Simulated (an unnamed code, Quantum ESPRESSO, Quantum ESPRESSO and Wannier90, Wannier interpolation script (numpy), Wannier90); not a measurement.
# CrO2: intrinsic Hall effects

How large a transverse current does the Berry curvature of CrO2 drive, and how does it follow the filling?

Main program and level: Quantum ESPRESSO and Wannier90; PBE, plane waves, spinors with spin–orbit coupling; Wannier interpolation.

### 1. Starting point

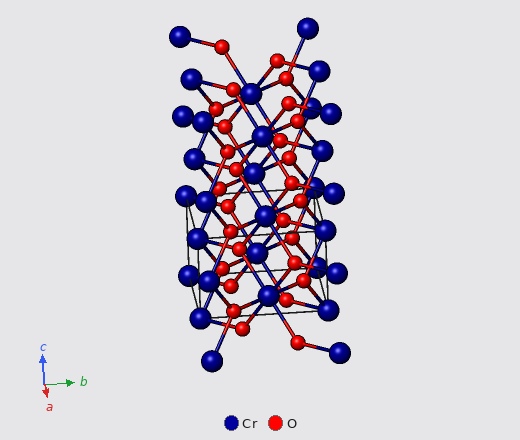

The starting structure, seen slightly off an axis (chromium blue, oxygen red). 2×1×3 cells are drawn. Some periodic images of atoms are drawn too.

The cell is taken from the Crystallography Open Database. 

### 2. SCF on spinors

Anomalous and spin Hall currents need spin–orbit coupling here, so the states are spinors from the start. The run fixes the density and the energy scale for the windows of the Wannier step. With the coupling on, the direction of the moments lowers the symmetry and decides which components may be finite.

Starting order: parallel moments, majority spin along (0.00, 0.00, 1.00).

File scf.in:

```
&control
  calculation = 'scf', prefix = 'w', outdir = './tmp', pseudo_dir = './pseudo'
/
&system
  ibrav = 0, nat = 6, ntyp = 2
  ecutwfc = 71
  occupations = 'smearing', smearing = 'fd', degauss = 0.003675
  nbnd = 75
  noncolin = .true., lspinorb = .true.
  starting_magnetization(1) = 0.321, angle1(1) = 0.0000, angle2(1) = 0.0000
/
&electrons
  conv_thr = 1e-09, mixing_beta = 0.4, mixing_mode = 'plain', electron_maxstep = 100
/
CELL_PARAMETERS angstrom
 4.42100000 0.00000000 0.00000000
 0.00000000 4.42100000 0.00000000
 0.00000000 0.00000000 2.91700000
ATOMIC_SPECIES
 Cr 1.0 Cr.upf
 O 1.0 O.upf
ATOMIC_POSITIONS crystal
 Cr 0.00000000 0.00000000 0.00000000
 Cr 0.50000000 0.50000000 0.50000000
 O 0.30100000 0.30100000 0.00000000
 O 0.19900000 0.80100000 0.50000000
 O 0.69900000 0.69900000 0.00000000
 O 0.80100000 0.19900000 0.50000000
K_POINTS automatic
 4 4 6 0 0 0
```

Started as:

```sh
> OMP_NUM_THREADS=1 mpirun -n 8 pw.x -nk 8 -in scf.in > scf.out
```

What it wrote:

```text
[excerpt: banner, timings and solver notes left out]
Program PWSCF v.7.5 starts
     bravais-lattice index     =            0
     lattice parameter (alat)  =       8.3545  a.u.
     unit-cell volume          =     384.7460 (a.u.)^3
     number of atoms/cell      =            6
     number of atomic types    =            2
     number of electrons       =        52.00
     number of Kohn-Sham states=           75
     kinetic-energy cutoff     =      71.0000  Ry
     charge density cutoff     =     284.0000  Ry
     scf convergence threshold =      1.0E-09
     mixing beta               =       0.4000
     number of iterations used =            8  plain     mixing
     Exchange-correlation= PBE
                           (   1   4   3   4   0   0   0)
     Noncollinear calculation with spin-orbit
     celldm(1)=   8.354479  celldm(2)=   0.000000  celldm(3)=   0.000000
     celldm(4)=   0.000000  celldm(5)=   0.000000  celldm(6)=   0.000000
     crystal axes: (cart. coord. in units of alat)
               a(1) = (   1.000000   0.000000   0.000000 )
               a(2) = (   0.000000   1.000000   0.000000 )
               a(3) = (   0.000000   0.000000   0.659805 )
     reciprocal axes: (cart. coord. in units 2 pi/alat)
               b(1) = (  1.000000  0.000000  0.000000 )
               b(2) = (  0.000000  1.000000  0.000000 )
               b(3) = (  0.000000  0.000000  1.515598 )
     PseudoPot. # 1 for Cr read from file:
     ./pseudo/Cr.upf
     Pseudo is Norm-conserving + core correction, Zval = 14.0
     Generated using ONCVPSP code by D. R. Hamann
     PseudoPot. # 2 for O  read from file:
     ./pseudo/O.upf
     Pseudo is Norm-conserving + core correction, Zval =  6.0
     Generated using ONCVPSP code by D. R. Hamann
     atomic species   valence    mass     pseudopotential
     Cr               14.00     1.00000     Cr( 1.00)
     O                 6.00     1.00000     O ( 1.00)
     16 Sym. Ops., with inversion, found ( 8 have fractional translation)
   Cartesian axes
     site n.     atom                  positions (alat units)
         1        Cr     tau(   1) = (   0.0000000   0.0000000   0.0000000  )
         2        Cr     tau(   2) = (   0.5000000   0.5000000   0.3299027  )
         3        O      tau(   3) = (   0.3010000   0.3010000   0.0000000  )
         4        O      tau(   4) = (   0.1990000   0.8010000   0.3299027  )
         5        O      tau(   5) = (   0.6990000   0.6990000   0.0000000  )
         6        O      tau(   6) = (   0.8010000   0.1990000   0.3299027  )
[... cut ...]
   -33.7158 -33.7158 -32.0542 -32.0542 -31.4122 -31.4122 -31.3818 -31.3818
    -7.4423  -7.4423  -7.3637  -7.3637  -7.1546  -7.1546  -7.0526  -7.0526
     4.2805   4.2805   4.4708   4.4708   4.5464   4.5464   4.7731   4.7731
     5.9999   5.9999   6.4146   6.4146   7.0947   7.0947   7.3493   7.3493
     7.7591   7.7591   8.1877   8.1877   8.8071   8.8071   8.8367   8.8367
    10.0893  10.0893  10.6370  10.6370  11.0065  11.0065  12.6408  12.6408
    12.8708  12.8708  13.0584  13.0584  13.8558  13.8558  14.0169  14.0169
    14.9563  14.9563  15.3082  15.3082  22.4426  22.4426  22.5202  22.5202
    24.2238  24.2238  24.7658
          k =-0.5000-0.5000-0.7578 (  3880 PWs)   bands (ev):
   -62.6789 -62.6789 -60.3131 -60.3131 -34.4851 -34.4851 -34.2089 -34.2089
   -33.7106 -33.7106 -32.0520 -32.0520 -31.4568 -31.4568 -31.3748 -31.3748
    -7.2459  -7.2459  -7.1994  -7.1994  -7.1606  -7.1606  -7.0961  -7.0961
     4.3634   4.3634   4.4023   4.4023   4.5511   4.5511   4.7140   4.7140
     5.6905   5.6905   6.1376   6.1376   6.6639   6.6639   6.9097   6.9097
     8.0588   8.0588   8.4233   8.4233   9.1859   9.1859   9.2030   9.2030
    10.1421  10.1421  10.6666  10.6666  10.8554  10.8554  12.3489  12.3489
    13.0380  13.0380  13.3371  13.3371  13.7947  13.7947  14.0164  14.0164
    14.8839  14.8839  15.2103  15.2103  22.2345  22.2345  22.3504  22.3504
    24.0768  24.0768  24.6943
     the Fermi energy is    10.8560 ev
!    total energy              =    -488.47193079 Ry
     estimated scf accuracy    <          1.5E-10 Ry
     smearing contrib. (-TS)   =      -0.00109027 Ry
     internal energy E=F+TS    =    -488.47084052 Ry
     The total energy is F=E-TS. E is the sum of the following terms:
     one-electron contribution =    -195.66021146 Ry
     hartree contribution      =     124.87018694 Ry
     xc contribution           =     -86.04446264 Ry
     ewald contribution        =    -331.63635336 Ry
     total magnetization       =     0.00     0.00     4.00 Bohr mag/cell
     absolute magnetization    =     4.76 Bohr mag/cell
     convergence has been achieved in  14 iterations
     XML data file, charge density, pseudopotentials, collected wavefunctions
     Called by init_run:
     Called by electrons:
     Called by c_bands:
     Called by *egterg:
     Called by h_psi:
                                        0.00s GPU  (     157 calls)
     General routines
     Parallel routines
=------------------------------------------------------------------------------=
   JOB DONE.
=------------------------------------------------------------------------------=
=------------------------------------------------------------------------------=
   JOB DONE.
=------------------------------------------------------------------------------=
```

It took 41 s on 8 MPI ranks of Arm Neoverse V2, shared host.

This step gave:

```
Fermi energy           : 10.86 eV
magnetization          : 0, 0, 4 μB
absolute magnetization : 4.76 μB
```

Spin moment in the sphere by atom:

```csv
atom,x (μB),y (μB),z (μB),size
Cr1,0.00,0.00,1.75,1.75
Cr2,0.00,0.00,1.75,1.75
O3,0.00,0.00,-0.08,0.08
O4,0.00,0.00,-0.08,0.08
O5,0.00,0.00,-0.08,0.08
O6,0.00,0.00,-0.08,0.08
```

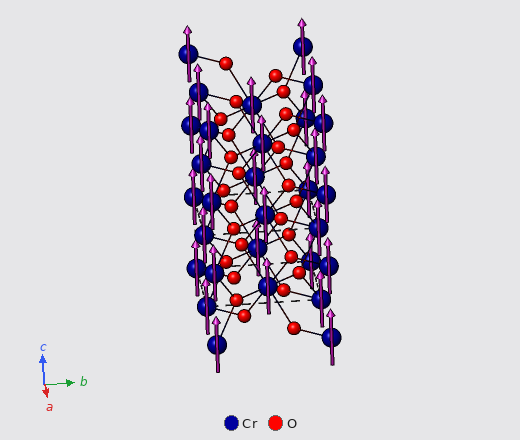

Spin moment in the sphere as arrows, the longest 1.75 μB. 2×1×3 cells are drawn. Some periodic images of atoms are drawn too.

The run ends ferromagnetic, in the typed pattern.

### 3. States along a path

A path that lies mostly off the mesh serves as the test of the interpolation.

File bands.in:

```
&control
  calculation = 'bands', prefix = 'w', outdir = './tmp', pseudo_dir = './pseudo', verbosity = 'low'
/
&system
  ibrav = 0, nat = 6, ntyp = 2
  ecutwfc = 71
  occupations = 'smearing', smearing = 'fd', degauss = 0.003675
  nbnd = 75
  noncolin = .true., lspinorb = .true.
  starting_magnetization(1) = 0.321, angle1(1) = 0.0000, angle2(1) = 0.0000
/
&electrons
  conv_thr = 1e-09, mixing_beta = 0.4, mixing_mode = 'plain', electron_maxstep = 100, diago_full_acc = .true.
/
CELL_PARAMETERS angstrom
 4.42100000 0.00000000 0.00000000
 0.00000000 4.42100000 0.00000000
 0.00000000 0.00000000 2.91700000
ATOMIC_SPECIES
 Cr 1.0 Cr.upf
 O 1.0 O.upf
ATOMIC_POSITIONS crystal
 Cr 0.00000000 0.00000000 0.00000000
 Cr 0.50000000 0.50000000 0.50000000
 O 0.30100000 0.30100000 0.00000000
 O 0.19900000 0.80100000 0.50000000
 O 0.69900000 0.69900000 0.00000000
 O 0.80100000 0.19900000 0.50000000
K_POINTS crystal_b
6
 0.00000000 0.00000000 0.00000000 10
 0.00000000 0.50000000 0.00000000 10
 0.50000000 0.50000000 0.00000000 10
 0.00000000 0.00000000 0.00000000 10
 0.00000000 0.00000000 0.50000000 10
 0.00000000 0.50000000 0.50000000 10
```

Started as:

```sh
> OMP_NUM_THREADS=1 mpirun -n 8 pw.x -nk 8 -in bands.in > bands.out
```

What it wrote:

```text
[excerpt: banner, timings and solver notes left out]
[banner, memory and clock lines left out]
     bravais-lattice index     =            0
     lattice parameter (alat)  =       8.3545  a.u.
     unit-cell volume          =     384.7460 (a.u.)^3
     number of atoms/cell      =            6
     number of atomic types    =            2
     number of electrons       =        52.00
     number of Kohn-Sham states=           75
     kinetic-energy cutoff     =      71.0000  Ry
     charge density cutoff     =     284.0000  Ry
     Exchange-correlation= PBE
[...]
4.1146   4.1146   4.5159   4.5159   5.1692   5.1692   5.5940   5.5940
     5.9006   5.9006   5.9664   5.9664   7.0562   7.0562   7.0725   7.0725
     7.2858   7.2858   7.7417   7.7417   8.7605   8.7605   8.9689   8.9689
     9.3929   9.3929  10.1446  10.1446  11.7333  11.7333  11.7967  11.7967
    12.5449  12.5449  13.3001  13.3001  13.5802  13.5802  14.0560  14.0560
    15.2077  15.2077  16.2559  16.2559  22.9836  22.9836  23.1543  23.1543
    24.6845  24.6845  24.8857
     XML data file, pseudopotentials, collected wavefunctions
                                        0.00s GPU  (     275 calls)
                                        0.00s GPU  (     275 calls)
```

Wall time 51 s (8 MPI ranks); 6.8 min of CPU time.

### 4. States on the Wannier mesh

This interface needs every point of a uniform mesh, without symmetry, and many empty states for the outer window.

File nscf.in:

```
&control
  calculation = 'nscf', prefix = 'w', outdir = './tmp', pseudo_dir = './pseudo', verbosity = 'low'
/
&system
  ibrav = 0, nat = 6, ntyp = 2
  ecutwfc = 71
  occupations = 'smearing', smearing = 'fd', degauss = 0.003675
  nbnd = 102
  noncolin = .true., lspinorb = .true.
  starting_magnetization(1) = 0.321, angle1(1) = 0.0000, angle2(1) = 0.0000
  nosym = .true., noinv = .true.
/
&electrons
  conv_thr = 1e-09, mixing_beta = 0.4, mixing_mode = 'plain', electron_maxstep = 100, diago_full_acc = .true.
/
CELL_PARAMETERS angstrom
 4.42100000 0.00000000 0.00000000
 0.00000000 4.42100000 0.00000000
 0.00000000 0.00000000 2.91700000
ATOMIC_SPECIES
 Cr 1.0 Cr.upf
 O 1.0 O.upf
ATOMIC_POSITIONS crystal
 Cr 0.00000000 0.00000000 0.00000000
 Cr 0.50000000 0.50000000 0.50000000
 O 0.30100000 0.30100000 0.00000000
 O 0.19900000 0.80100000 0.50000000
 O 0.69900000 0.69900000 0.00000000
 O 0.80100000 0.19900000 0.50000000
K_POINTS crystal
36
 0.0000000000 0.0000000000 0.0000000000 0.02777778
 0.0000000000 0.0000000000 0.2500000000 0.02777778
 0.0000000000 0.0000000000 0.5000000000 0.02777778
 ... (the rest of the uniform mesh)
```

Started as:

```sh
> OMP_NUM_THREADS=1 mpirun -n 8 pw.x -nk 8 -in nscf.in > nscf.out
```

What it wrote:

```text
[excerpt: banner, timings and solver notes left out]
[banner, memory and clock lines left out]
     bravais-lattice index     =            0
     lattice parameter (alat)  =       8.3545  a.u.
     unit-cell volume          =     384.7460 (a.u.)^3
     number of atoms/cell      =            6
     number of atomic types    =            2
     number of electrons       =        52.00
     number of Kohn-Sham states=          102
     kinetic-energy cutoff     =      71.0000  Ry
     charge density cutoff     =     284.0000  Ry
[...]
14.7543  15.1121  15.2353  15.8357  21.6448  21.7917  22.9081  22.9889
    23.9119  24.3491  25.0335  25.4096  25.4394  25.7329  25.8715  26.0488
    27.1071  27.6696  27.8014  28.0822  28.1789  28.4949  28.9194  29.0885
    30.0234  30.4637  30.9741  31.5396  31.7515  32.4775  34.6286  34.8214
    35.1321  35.3014  35.4454  35.8124  36.8262  37.2567
     the Fermi energy is    10.8122 ev
     (compare with:    10.8560 eV, computed in scf)
     XML data file, pseudopotentials, collected wavefunctions
                                        0.00s GPU  (     199 calls)
                                        0.00s GPU  (     199 calls)
```

The job ended after 57 s (8 MPI ranks).

### 5. The interface to Wannier90

Overlaps between neighbouring points give spreads and the position operator; the spin matrices serve the spin current.

File pw2wan.in:

```
&inputpp
  outdir = './tmp', prefix = 'w', seedname = 'w'
  write_mmn = .true., write_amn = .true., write_spn = .true., spn_formatted = .true.
/
```

Started as:

```sh
> OMP_NUM_THREADS=1 mpirun -n 8 pw2wannier90.x -in pw2wan.in > pw2wannier90.out
```

What it wrote:

```text
[excerpt: banner, timings and solver notes left out]
[banner, memory and clock lines left out]
     Reading nscf_save data
     ./tmp/w.save/
     IMPORTANT: XC functional enforced from input :
     Exchange-correlation= PBE
                           (   1   4   3   4   0   0   0)
     Any further DFT definition will be discarded
     Please, verify this is what you really want
     Check: negative core charge=   -0.000007
     Reading collected, re-writing distributed wavefunctions
      Spin CASE ( non-collinear )
  Wannier mode is: standalone
  -----------------
[...]
0.000000    0.000000    0.000000  0  1  1    1.000000
[... cut ...]
  *** Compute  A projections
  Number of local k points =       36
  AMN calculated
  ---------------
  *** Compute  M
  ---------------
  Number of local k points =       36
  MMN calculated
  ------------------
  *** Compute  Spin
  ------------------
  Number of local k points =       36
  SPIN calculated
  *** Orbital terms are not computed
  *** SHC terms are not computed
  ----------------
  *** Write bands
  ----------------
  *** Plot info is not printed
  *** Parity info is not printed
  ------------
  *** Stop pp
  ------------
     Internal routines:
     Internal routines:
```

Run time: 14 s. Hardware: 8 MPI ranks; 1.9 min of CPU time.

[end of part 1 of 3]

[Logs and program files are shortened in this print: banners, set-up blocks, solver, clock and traceback lines can be left out without a mark of their own.]

[Logs are printed without paths, hosts, clocks, repeated set-up lines and the standing remarks that a program may print on its own settings, such as how far it seeks lower states.]

[Hosts, paths, dates, database ids (printed as entryN), source tags and the programs' standing remarks are cut or masked in the printed files.]

[Where a cell is said to come from a database of computed structures, the database is the Materials Project.]

[Lattice constants of own cells that a recipe calls measured were typed without a cited source.]
